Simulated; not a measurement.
Geometry relaxation, with input and output: Ga12HCN12F3 (part 1 of 5)

System: Ga12HCN12F3 (slab, 29 atoms in the cell).
Method: DFT PBE+D3(BJ), scalar-relativistic, plane waves, PAW, no spin polarisation.

The structure derives from an entry of the Crystallography Open Database. The input holds or restrains some coordinates. Forces given for the steps count only the free coordinates. It belongs to a series of runs on one base structure; here: 1 CHF3 a cell, upright, over a top N site.

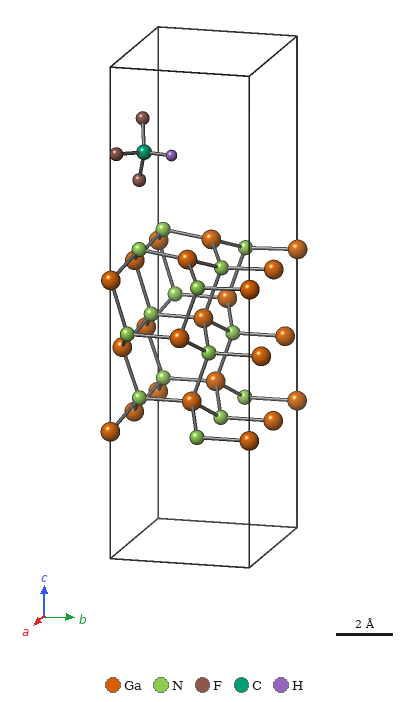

Fig. 1: The structure as given in the input (ball-and-stick view of the cell of the calculation, with the vacuum cut short, seen slightly off an axis). An atom can appear more than once, as a periodic image.

Input file:
```yaml
crystal:
  lattice:
    - [6.3931260417, 0.0, 0.0]
    - [0.0, 5.2085710379, 0.0]
    - [0.0, 0.0, 26.699677822]
  atoms:
    - { symbol: Ga, position: [0.5, 0.000811033, 0.2996290836] }
    - { symbol: Ga, position: [0.0, 0.000811033, 0.2996290836] }
    - { symbol: "N", position: [0.5, 0.624188967, 0.2996290836] }
    - { symbol: "N", position: [0.0, 0.624188967, 0.2996290836] }
    - { symbol: Ga, position: [0.75, 0.500811033, 0.3341901097] }
    - { symbol: Ga, position: [0.25, 0.500811033, 0.3341901097] }
    - { symbol: "N", position: [0.75, 0.124188967, 0.3341901097] }
    - { symbol: "N", position: [0.25, 0.124188967, 0.3341901097] }
    - { symbol: Ga, position: [0.75, 0.000811033, 0.4033121618] }
    - { symbol: Ga, position: [0.25, 0.000811033, 0.4033121618] }
    - { symbol: "N", position: [0.75, 0.624188967, 0.4033121618] }
    - { symbol: "N", position: [0.25, 0.624188967, 0.4033121618] }
    - { symbol: Ga, position: [0.0, 0.4985576252, 0.4358606087] }
    - { symbol: Ga, position: [0.5, 0.4985576252, 0.4358606087] }
    - { symbol: "N", position: [0.0, 0.1230416522, 0.4369167823] }
    - { symbol: "N", position: [0.5, 0.1230416522, 0.4369167823] }
    - { symbol: Ga, position: [0.0, 0.0043178342, 0.5101389797] }
    - { symbol: Ga, position: [0.5, 0.0043178342, 0.5101389797] }
    - { symbol: "N", position: [0.0, 0.6288801609, 0.5077206002] }
    - { symbol: "N", position: [0.5, 0.6288801609, 0.5077206002] }
    - { symbol: Ga, position: [0.25, 0.4696438517, 0.5312025802] }
    - { symbol: Ga, position: [0.75, 0.4696438517, 0.5312025802] }
    - { symbol: "N", position: [0.25, 0.1227596317, 0.5407427087] }
    - { symbol: "N", position: [0.75, 0.1227596317, 0.5407427087] }
    - { symbol: F, position: [0.75, 0.1227596317, 0.6373730881] }
    - { symbol: C, position: [0.8431572238, 0.1896158907, 0.6822013444] }
    - { symbol: F, position: [1.0269285464, 0.0532068828, 0.6879542228] }
    - { symbol: F, position: [0.7092341937, 0.1329962345, 0.7212804677] }
    - { symbol: H, position: [0.8779522989, 0.3982801573, 0.6822013444] }
basis:
  ecutwfc: 420
kpoints:
  mp_grid: { grid: [3, 3, 1] }
hamiltonian:
  xc: pbe
  dispersion: d3bj
scf:
  occupations: { method: gaussian, width: 0.05 }
output:
  forces: true
  eigenvalues: true
  write_density: true
  write_potential: true
  elf: true
  volumetric_format: npy
relax:
  adjacent_minimum: "off"
  f_tol: 0.04
  max_steps: 100
  constraints: [{ sites: [0, 1, 2, 3, 4, 5, 6, 7, 8, 9, 10, 11] }]
efield:
  axis: 3
  dipole_correction: true
  ramp_width: 0.04
```

Command:
```bash
dft run input.yaml --threads 4 --pin off --max-ram 10240MiB --backend cpu --events-out ev --progress --plain --runs-dir out
```

Output:
```
Engine: dft, x86_64-unknown-linux-gnu
Pseudopotentials: kind: paw
Pseudopotential: Ga, paw, valence charge 13, recommended cutoff 420 eV (normal), Ga.paw
Pseudopotential: N, paw, valence charge 5, recommended cutoff 420 eV (normal), N.paw
Pseudopotential: F, paw, valence charge 7, recommended cutoff 420 eV (normal), F.paw
Pseudopotential: C, paw, valence charge 4, recommended cutoff 420 eV (normal), C.paw
Pseudopotential: H, paw, valence charge 1, recommended cutoff 420 eV (normal), H.paw
Functional definition: PBE
  parameter kappa = 0.804
  parameter beta = 0.06672455060314922
  exchange = pbe_x(kappa = kappa, mu = beta*pi^2/3)
  correlation = pbe_c(beta = beta)
Crystal: 29 atoms, lattice volume = 889.074 Å³
Basis set: ecut = 420 eV, 17421 PW (Γ), exchange–correlation on 90×72×360 points (8 copies of the dense FFT grid, shifted against one another)
Bands: 150, of which v1, the nominal top of the filled ones, is band 121 counted from 1 (120 counted from 0)
Symmetry: 1 space group operations
Space group: P1 (ITA 1), of the structure as read, at distance tolerance 9.6e-5 Å
k-points: 5 of 9 (time reversal used)
Non-local potential: Ga, projectors of the file, l = 0: 2, l = 1: 2, l = 2: 3, l = 3: 1
Non-local potential: N, projectors of the file, l = 0: 2, l = 1: 2, l = 2: 1
Non-local potential: F, projectors of the file, l = 0: 2, l = 1: 2, l = 2: 1
Non-local potential: C, projectors of the file, l = 0: 2, l = 1: 2, l = 2: 1
Non-local potential: H, projectors of the file, l = 0: 2, l = 1: 1
PAW form: soft (Blöchl's): semilocal exchange-correlation on the pseudo side does not see the compensation charge
PAW one-centre angular grid: Ga, 590 points (default); XC on 64 Gauss nodes
PAW one-centre angular grid: N, 110 points (default); XC on 64 Gauss nodes
PAW one-centre angular grid: F, 110 points (default); XC on 64 Gauss nodes
PAW one-centre angular grid: C, 110 points (default); XC on 64 Gauss nodes
PAW one-centre angular grid: H, 110 points (default); XC on 64 Gauss nodes
Initial density: superposition of atomic densities (neutral atoms: chi_scale 0, normalization atom), corrected by the library's trained network
Initial wavefunctions: pseudopotential atomic-orbital guess
Functional: x = pbe(κ = 0.804, μ = 0.2195149727645171), c = pbe(β = 0.06672455060314922)
SCF iter   1: F=—  HF=-52702.658549 eV  |F-HF|=—  |Δ(HF+E_count)|=         —  Δρ=2.47e-3  dr2=1.18e-1  ethr=1.77e-3  p=-0.110 e·Å  D=-2.25e-2 V/Å  ΔV_dip=0.60 eV  dr2_dipole=1.69e-4  V_vac-E_F(+/−)=5.14/4.54 eV  ⟨swp⟩=6.6  Hψ=3003  notcnv=0  defer=87
efield: sawtooth ramp at fractional position 0.9905 (placed from the atoms, in the widest stretch of the axis that holds none; the zero of the levels goes with the place), width 0.0400; the density the first Hamiltonian is built on has a dipole p = -0.110 e·Å; the dipole correction subtracts the counter field D = -2.25e-2 V/Å, which shifts the + side's vacuum level by +0.60 eV against the − side's; the planar-averaged density in the ramp window peaks in size at 2.5e-5 e/Å³
preconditioner: auto → Resta (q_TF=auto, 2.196 Å⁻¹)  ε∞=2.5  [insulator: Δε(μ)=0.657 eV  Ē_g=15.816 eV  σ=0.050 eV  W_gap=1.00  n_scr=152 (ndim 8)  ℏωp=19.4 eV  f_vac=0.598  D(μ)=0.00/eV (n_scr^D=0)  ε∞_Penn≈2.5  vacuum switching on, ρ_ref=1.8e-2 e/Å³]
SCF iter   2: F=—  HF=-52702.647894 eV  |F-HF|=—  |Δ(HF+E_count)|=   1.07e-2  Δρ=1.31e-3  dr2=1.44e-2  ethr=4.86e-5  p=-0.082 e·Å  D=-1.67e-2 V/Å  ΔV_dip=0.45 eV  dr2_dipole=1.41e-4  V_vac-E_F(+/−)=5.15/4.71 eV  ⟨swp⟩=2.0  Hψ=1157  notcnv=0  defer=125
SCF iter   3: F=—  HF=-52702.647682 eV  |F-HF|=—  |Δ(HF+E_count)|=   2.12e-4  Δρ=5.57e-4  dr2=2.93e-3  ethr=5.93e-6  p=-0.065 e·Å  D=-1.33e-2 V/Å  ΔV_dip=0.35 eV  dr2_dipole=7.16e-6  V_vac-E_F(+/−)=5.05/4.70 eV  ⟨swp⟩=2.0  Hψ=1178  notcnv=0  defer=125
SCF iter   4: F=—  HF=-52702.648469 eV  |F-HF|=—  |Δ(HF+E_count)|=   7.87e-4  Δρ=3.30e-4  dr2=9.93e-4  ethr=1.21e-6  p=-0.055 e·Å  D=-1.11e-2 V/Å  ΔV_dip=0.30 eV  dr2_dipole=7.32e-5  V_vac-E_F(+/−)=5.00/4.70 eV  ⟨swp⟩=3.0  Hψ=1185  notcnv=0  defer=125
SCF iter   5: F=—  HF=-52702.648603 eV  |F-HF|=—  |Δ(HF+E_count)|=   1.34e-4  Δρ=8.90e-5  dr2=8.01e-5  ethr=4.10e-7  p=-0.044 e·Å  D=-8.93e-3 V/Å  ΔV_dip=0.24 eV  dr2_dipole=1.33e-6  V_vac-E_F(+/−)=4.96/4.72 eV  ⟨swp⟩=2.2  Hψ=1176  notcnv=0  defer=125
SCF iter   6: F=-52702.648632 eV  HF=-52702.648627 eV  |F-HF|=4.78e-6  |Δ(HF+E_count)|=   2.42e-5  Δρ=3.06e-5  dr2=6.81e-6  ethr=1.65e-8  p=-0.042 e·Å  D=-8.62e-3 V/Å  ΔV_dip=0.23 eV  dr2_dipole=1.06e-7  V_vac-E_F(+/−)=4.95/4.72 eV  ⟨swp⟩=27.8  Hψ=9096  notcnv=0
SCF 1 converged in 6 iterations: F = -52702.648632 eV  dr2 = 6.81e-6
  greatest PAW one-centre occupation: 0.996 electrons in one spin orbital (limit 2), on the Ga atom at site 17 (counted from 0), in its partial waves of l = 2
relax step   1: F+E_penalty+E_count = -52702.64863152 eV  Δ(F+E_penalty+E_count) = +0.000e0 eV  max|allowed force component| = 1.748e0 eV/Å  Δτ_max = 0.0000 Å  (6 SCF iters, dr2 threshold 4.00e-5 eV, accepted)
Initial density: handed on by an earlier stage of this run
Initial wavefunctions: those handed on with the density
iter 1 solved again at ethr=1.73e-4 eV; its pass at ethr=3.10e-3 eV (dr2=4.18e-1 eV) is discarded
SCF iter   1: F=—  HF=-52702.802363 eV  |F-HF|=—  |Δ(HF+E_count)|=         —  Δρ=1.59e-2  dr2=4.20e-1  ethr=1.73e-4  p=-0.042 e·Å  D=-8.62e-3 V/Å  ΔV_dip=0.23 eV  dr2_dipole=2.39e-6  V_vac-E_F(+/−)=4.95/4.72 eV  ⟨swp⟩=2.0  Hψ=2648  notcnv=0  defer=121
efield: sawtooth ramp at fractional position 0.9905 (handed on by an earlier solve), width 0.0400; the density the first Hamiltonian is built on has a dipole p = -0.042 e·Å; the dipole correction subtracts the counter field D = -8.62e-3 V/Å, which shifts the + side's vacuum level by +0.23 eV against the − side's; the planar-averaged density in the ramp window peaks in size at 4.7e-6 e/Å³
preconditioner: auto → Resta (q_TF=auto, 2.196 Å⁻¹)  ε∞=2.5  [insulator: Δε(μ)=0.698 eV  Ē_g=15.877 eV  σ=0.050 eV  W_gap=1.00  n_scr=152 (ndim 8)  ℏωp=19.4 eV  f_vac=0.599  D(μ)=0.00/eV (n_scr^D=0)  ε∞_Penn≈2.5  vacuum switching on, ρ_ref=1.8e-2 e/Å³]
SCF iter   2: F=—  HF=-52702.779805 eV  |F-HF|=—  |Δ(HF+E_count)|=   2.26e-2  Δρ=7.57e-3  dr2=8.87e-2  ethr=1.73e-4  p=-0.042 e·Å  D=-8.60e-3 V/Å  ΔV_dip=0.23 eV  dr2_dipole=4.51e-5  V_vac-E_F(+/−)=4.95/4.72 eV  ⟨swp⟩=2.0  Hψ=1222  notcnv=0  defer=121
SCF iter   3: F=—  HF=-52702.795391 eV  |F-HF|=—  |Δ(HF+E_count)|=   1.56e-2  Δρ=2.36e-3  dr2=2.20e-2  ethr=3.66e-5  p=-0.056 e·Å  D=-1.15e-2 V/Å  ΔV_dip=0.31 eV  dr2_dipole=5.14e-5  V_vac-E_F(+/−)=5.03/4.72 eV  ⟨swp⟩=2.0  Hψ=1444  notcnv=0  defer=124
SCF iter   4: F=—  HF=-52702.791818 eV  |F-HF|=—  |Δ(HF+E_count)|=   3.57e-3  Δρ=4.36e-4  dr2=7.47e-4  ethr=9.10e-6  p=-0.047 e·Å  D=-9.59e-3 V/Å  ΔV_dip=0.26 eV  dr2_dipole=9.28e-6  V_vac-E_F(+/−)=4.97/4.72 eV  ⟨swp⟩=3.0  Hψ=1312  notcnv=0  defer=124
SCF iter   5: F=—  HF=-52702.791949 eV  |F-HF|=—  |Δ(HF+E_count)|=   1.31e-4  Δρ=2.17e-4  dr2=4.69e-4  ethr=3.09e-7  p=-0.042 e·Å  D=-8.61e-3 V/Å  ΔV_dip=0.23 eV  dr2_dipole=1.31e-5  V_vac-E_F(+/−)=4.95/4.72 eV  ⟨swp⟩=2.8  Hψ=1235  notcnv=0  defer=124
SCF iter   6: F=-52702.791867 eV  HF=-52702.791867 eV  |F-HF|=3.88e-7  |Δ(HF+E_count)|=   8.13e-5  Δρ=5.03e-5  dr2=1.00e-5  ethr=4.13e-8  p=-0.044 e·Å  D=-8.86e-3 V/Å  ΔV_dip=0.24 eV  dr2_dipole=3.72e-7  V_vac-E_F(+/−)=4.96/4.72 eV  ⟨swp⟩=24.8  Hψ=8309  notcnv=0
SCF 2 converged in 6 iterations: F = -52702.791867 eV  dr2 = 1.00e-5
[... from here on the iterations of each SCF are left out, up to the last one ...]
relax step   2: F+E_penalty+E_count = -52702.79186693 eV  Δ(F+E_penalty+E_count) = -1.432e-1 eV  max|allowed force component| = 6.638e-1 eV/Å  Δτ_max = 0.1934 Å  (6 SCF iters, dr2 threshold 1.00e-4 eV, accepted)
[... from here on the SCF iterations and repeated set-up lines of each step are left out, up to the last step ...]
SCF 3 converged in 6 iterations: F = -52702.835880 eV  dr2 = 2.14e-5
relax step   3: F+E_penalty+E_count = -52702.83588017 eV  Δ(F+E_penalty+E_count) = -4.401e-2 eV  max|allowed force component| = 5.998e-2 eV/Å  Δτ_max = 0.1947 Å  (6 SCF iters, dr2 threshold 2.75e-5 eV, accepted)
SCF 4 converged in 11 iterations: F = -52702.849404 eV  dr2 = 4.29e-10
relax step   4: F+E_penalty+E_count = -52702.84940354 eV  Δ(F+E_penalty+E_count) = -1.352e-2 eV  max|allowed force component| = 7.345e-2 eV/Å  Δτ_max = 0.1837 Å  (11 SCF iters, accepted)
SCF 5 converged in 11 iterations: F = -52702.854436 eV  dr2 = 7.29e-10
relax step   5: F+E_penalty+E_count = -52702.85443587 eV  Δ(F+E_penalty+E_count) = -5.032e-3 eV  max|allowed force component| = 4.170e-2 eV/Å  Δτ_max = 0.1524 Å  (11 SCF iters, accepted)
SCF 6 converged in 9 iterations: F = -52702.856408 eV  dr2 = 1.04e-8
relax step   6: F+E_penalty+E_count = -52702.85640785 eV  Δ(F+E_penalty+E_count) = -1.972e-3 eV  max|allowed force component| = 3.630e-2 eV/Å  Δτ_max = 0.1170 Å  (9 SCF iters, accepted)
SCF 7 converged in 9 iterations: F = -52702.858029 eV  dr2 = 8.81e-9
relax step   7: F+E_penalty+E_count = -52702.85802861 eV  Δ(F+E_penalty+E_count) = -1.621e-3 eV  max|allowed force component| = 1.039e-1 eV/Å  Δτ_max = 0.1372 Å  (9 SCF iters, accepted)
SCF 8 converged in 6 iterations: F = -52702.859795 eV  dr2 = 7.18e-7
relax step   8: F+E_penalty+E_count = -52702.85979524 eV  Δ(F+E_penalty+E_count) = -1.767e-3 eV  max|allowed force component| = 1.446e-1 eV/Å  Δτ_max = 0.0858 Å  (6 SCF iters, dr2 threshold 8.17e-6 eV, accepted)
SCF 9 converged in 6 iterations: F = -52702.862573 eV  dr2 = 1.09e-6
relax step   9: F+E_penalty+E_count = -52702.86257300 eV  Δ(F+E_penalty+E_count) = -2.778e-3 eV  max|allowed force component| = 1.911e-1 eV/Å  Δτ_max = 0.1267 Å  (6 SCF iters, dr2 threshold 2.09e-5 eV, accepted)
SCF 10 converged in 5 iterations: F = -52702.865661 eV  dr2 = 9.70e-6
relax step  10: F+E_penalty+E_count = -52702.86566131 eV  Δ(F+E_penalty+E_count) = -3.088e-3 eV  max|allowed force component| = 1.853e-1 eV/Å  Δτ_max = 0.1170 Å  (5 SCF iters, dr2 threshold 3.65e-5 eV, accepted)
SCF 11 converged in 5 iterations: F = -52702.868644 eV  dr2 = 1.79e-5
relax step  11: F+E_penalty+E_count = -52702.86864364 eV  Δ(F+E_penalty+E_count) = -2.982e-3 eV  max|allowed force component| = 1.804e-1 eV/Å  Δτ_max = 0.1040 Å  (5 SCF iters, dr2 threshold 3.23e-5 eV, accepted)
SCF 12 converged in 6 iterations: F = -52702.871414 eV  dr2 = 5.54e-7
relax step  12: F+E_penalty+E_count = -52702.87141396 eV  Δ(F+E_penalty+E_count) = -2.770e-3 eV  max|allowed force component| = 1.904e-1 eV/Å  Δτ_max = 0.1096 Å  (6 SCF iters, dr2 threshold 3.06e-5 eV, accepted)
SCF 13 converged in 5 iterations: F = -52702.874004 eV  dr2 = 7.83e-6
relax step  13: F+E_penalty+E_count = -52702.87400382 eV  Δ(F+E_penalty+E_count) = -2.590e-3 eV  max|allowed force component| = 2.234e-1 eV/Å  Δτ_max = 0.1176 Å  (5 SCF iters, dr2 threshold 3.44e-5 eV, accepted)
SCF 14 converged in 6 iterations: F = -52702.877125 eV  dr2 = 9.34e-7
relax step  14: F+E_penalty+E_count = -52702.87712493 eV  Δ(F+E_penalty+E_count) = -3.121e-3 eV  max|allowed force component| = 2.050e-1 eV/Å  Δτ_max = 0.0976 Å  (6 SCF iters, dr2 threshold 4.99e-5 eV, accepted)
SCF 15 converged in 5 iterations: F = -52702.880476 eV  dr2 = 3.03e-5
relax step  15: F+E_penalty+E_count = -52702.88047608 eV  Δ(F+E_penalty+E_count) = -3.351e-3 eV  max|allowed force component| = 2.833e-1 eV/Å  Δτ_max = 0.1651 Å  (5 SCF iters, dr2 threshold 3.54e-5 eV, accepted)
SCF 16 converged in 5 iterations: F = -52702.885666 eV  dr2 = 6.45e-5
relax step  16: F+E_penalty+E_count = -52702.88566560 eV  Δ(F+E_penalty+E_count) = -5.190e-3 eV  max|allowed force component| = 2.263e-1 eV/Å  Δτ_max = 0.0998 Å  (5 SCF iters, dr2 threshold 6.76e-5 eV, accepted)
SCF 17 converged in 6 iterations: F = -52702.892301 eV  dr2 = 3.79e-6
relax step  17: F+E_penalty+E_count = -52702.89230145 eV  Δ(F+E_penalty+E_count) = -6.636e-3 eV  max|allowed force component| = 2.864e-1 eV/Å  Δτ_max = 0.1874 Å  (6 SCF iters, dr2 threshold 3.27e-5 eV, accepted)
SCF 18 converged in 6 iterations: F = -52702.898305 eV  dr2 = 3.96e-6
relax step  18: F+E_penalty+E_count = -52702.89830459 eV  Δ(F+E_penalty+E_count) = -6.003e-3 eV  max|allowed force component| = 4.347e-1 eV/Å  Δτ_max = 0.1793 Å  (6 SCF iters, dr2 threshold 5.23e-5 eV, accepted)
SCF 19 converged in 5 iterations: F = -52702.910433 eV  dr2 = 1.80e-5
relax step  19: F+E_penalty+E_count = -52702.91043341 eV  Δ(F+E_penalty+E_count) = -1.213e-2 eV  max|allowed force component| = 3.147e-1 eV/Å  Δτ_max = 0.1239 Å  (5 SCF iters, dr2 threshold 1.00e-4 eV, accepted)
SCF 20 converged in 6 iterations: F = -52702.925791 eV  dr2 = 6.64e-6
relax step  20: F+E_penalty+E_count = -52702.92579065 eV  Δ(F+E_penalty+E_count) = -1.536e-2 eV  max|allowed force component| = 2.013e-1 eV/Å  Δτ_max = 0.1908 Å  (6 SCF iters, dr2 threshold 5.19e-5 eV, accepted)
SCF 21 converged in 6 iterations: F = -52702.940696 eV  dr2 = 4.85e-6
relax step  21: F+E_penalty+E_count = -52702.94069598 eV  Δ(F+E_penalty+E_count) = -1.491e-2 eV  max|allowed force component| = 2.015e-1 eV/Å  Δτ_max = 0.1946 Å  (6 SCF iters, dr2 threshold 1.66e-5 eV, accepted)
SCF 22 converged in 6 iterations: F = -52702.955645 eV  dr2 = 6.16e-6
relax step  22: F+E_penalty+E_count = -52702.95564521 eV  Δ(F+E_penalty+E_count) = -1.495e-2 eV  max|allowed force component| = 3.006e-1 eV/Å  Δτ_max = 0.1926 Å  (6 SCF iters, dr2 threshold 1.66e-5 eV, accepted)
SCF 23 converged in 5 iterations: F = -52702.972586 eV  dr2 = 4.43e-5
relax step  23: F+E_penalty+E_count = -52702.97258552 eV  Δ(F+E_penalty+E_count) = -1.694e-2 eV  max|allowed force component| = 3.473e-1 eV/Å  Δτ_max = 0.1982 Å  (5 SCF iters, dr2 threshold 9.04e-5 eV, accepted)
SCF 24 converged in 6 iterations: F = -52702.992224 eV  dr2 = 4.44e-6
relax step  24: F+E_penalty+E_count = -52702.99222402 eV  Δ(F+E_penalty+E_count) = -1.964e-2 eV  max|allowed force component| = 3.000e-1 eV/Å  Δτ_max = 0.1916 Å  (6 SCF iters, dr2 threshold 1.00e-4 eV, accepted)
SCF 25 converged in 5 iterations: F = -52703.014476 eV  dr2 = 4.78e-5
relax step  25: F+E_penalty+E_count = -52703.01447604 eV  Δ(F+E_penalty+E_count) = -2.225e-2 eV  max|allowed force component| = 1.956e-1 eV/Å  Δτ_max = 0.1965 Å  (5 SCF iters, dr2 threshold 6.72e-5 eV, accepted)
SCF 26 converged in 6 iterations: F = -52703.036065 eV  dr2 = 8.62e-6
relax step  26: F+E_penalty+E_count = -52703.03606513 eV  Δ(F+E_penalty+E_count) = -2.159e-2 eV  max|allowed force component| = 2.197e-1 eV/Å  Δτ_max = 0.1945 Å  (6 SCF iters, dr2 threshold 1.62e-5 eV, accepted)
SCF 27 converged in 6 iterations: F = -52703.057245 eV  dr2 = 1.40e-5
relax step  27: F+E_penalty+E_count = -52703.05724469 eV  Δ(F+E_penalty+E_count) = -2.118e-2 eV  max|allowed force component| = 2.440e-1 eV/Å  Δτ_max = 0.1977 Å  (6 SCF iters, dr2 threshold 2.05e-5 eV, accepted)
SCF 28 converged in 6 iterations: F = -52703.078537 eV  dr2 = 1.15e-5
relax step  28: F+E_penalty+E_count = -52703.07853683 eV  Δ(F+E_penalty+E_count) = -2.129e-2 eV  max|allowed force component| = 1.468e-1 eV/Å  Δτ_max = 0.1948 Å  (6 SCF iters, dr2 threshold 5.95e-5 eV, accepted)
SCF 29 converged in 9 iterations: F = -52703.099273 eV  dr2 = 2.36e-8
relax step  29: F+E_penalty+E_count = -52703.09927340 eV  Δ(F+E_penalty+E_count) = -2.074e-2 eV  max|allowed force component| = 1.211e-1 eV/Å  Δτ_max = 0.1917 Å  (9 SCF iters, dr2 threshold 7.79e-6 eV, accepted)
SCF 30 converged in 7 iterations: F = -52703.121199 eV  dr2 = 1.63e-6
relax step  30: F+E_penalty+E_count = -52703.12119888 eV  Δ(F+E_penalty+E_count) = -2.193e-2 eV  max|allowed force component| = 6.872e-2 eV/Å  Δτ_max = 0.1992 Å  (7 SCF iters, dr2 threshold 5.31e-6 eV, accepted)
SCF 31 converged in 9 iterations: F = -52703.141844 eV  dr2 = 2.58e-8
relax step  31: F+E_penalty+E_count = -52703.14184378 eV  Δ(F+E_penalty+E_count) = -2.064e-2 eV  max|allowed force component| = 1.341e-1 eV/Å  Δτ_max = 0.1989 Å  (9 SCF iters, accepted)
SCF 32 converged in 9 iterations: F = -52703.159473 eV  dr2 = 4.02e-8
relax step  32: F+E_penalty+E_count = -52703.15947271 eV  Δ(F+E_penalty+E_count) = -1.763e-2 eV  max|allowed force component| = 1.344e-1 eV/Å  Δτ_max = 0.1916 Å  (9 SCF iters, dr2 threshold 5.79e-6 eV, accepted)
SCF 33 converged in 6 iterations: F = -52703.172468 eV  dr2 = 7.56e-6
relax step  33: F+E_penalty+E_count = -52703.17246763 eV  Δ(F+E_penalty+E_count) = -1.299e-2 eV  max|allowed force component| = 2.309e-1 eV/Å  Δτ_max = 0.1989 Å  (6 SCF iters, dr2 threshold 1.81e-5 eV, accepted)
SCF 34 converged in 6 iterations: F = -52703.186824 eV  dr2 = 8.49e-6
relax step  34: F+E_penalty+E_count = -52703.18682384 eV  Δ(F+E_penalty+E_count) = -1.436e-2 eV  max|allowed force component| = 2.454e-1 eV/Å  Δτ_max = 0.1949 Å  (6 SCF iters, dr2 threshold 5.33e-5 eV, accepted)
SCF 35 converged in 6 iterations: F = -52703.198807 eV  dr2 = 6.66e-6
relax step  35: F+E_penalty+E_count = -52703.19880749 eV  Δ(F+E_penalty+E_count) = -1.198e-2 eV  max|allowed force component| = 2.611e-1 eV/Å  Δτ_max = 0.1948 Å  (6 SCF iters, dr2 threshold 6.02e-5 eV, accepted)
SCF 36 converged in 5 iterations: F = -52703.208928 eV  dr2 = 5.49e-5
```

Run time: the PBE+D3(BJ) relaxation behind this (29 atoms in its input) took 16 min of wall time on 4 threads of Intel Xeon Platinum 8488C (Sapphire Rapids), with a peak memory of 2.8 GiB. The host was shared, and the program was a development build.
